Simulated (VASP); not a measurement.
# Electronic density of states of Bi

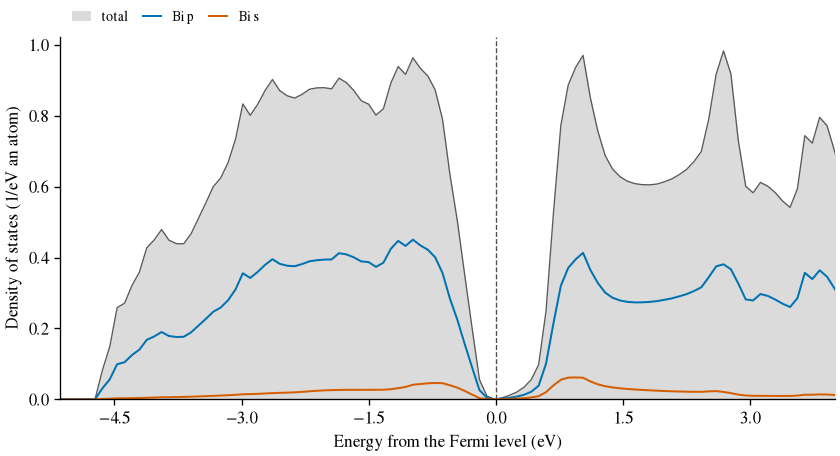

Bismuth (Bi), trigonal, space group R3̄m (No. 166), with a = 4.524 Å and c = 11.771 Å. Calculated in VASP with the PBE-D3(BJ) functional (9 × 9 × 9 k-points). Zero is the Fermi level.

The density of states at the Fermi level is 0.00012 per eV and atom. That is little: over the 2 eV below, the mean is 0.70, so the Fermi level sits in a dip. From about −4.6 eV up to zero the filled states follow one another without a break and hold 3 electrons an atom; taken together they are mainly Bi p (about 45 %). The run's other 12 electrons an atom lie deeper. Shares are parts of the total, and like the curves by orbital they count only what lies inside spheres round the atoms. The run leaves out spin–orbit coupling, which for Bi splits and shifts bands noticeably.

Measured cost: 27 s on 2 MPI ranks of Intel Xeon Platinum 8259CL at 2.50GHz (Skylake/Cascade Lake), shared host (VASP, SCF and DOS, PBE+D3(BJ), Bi, 2 atoms, k-mesh 9×9×9, cutoff 400 eV).
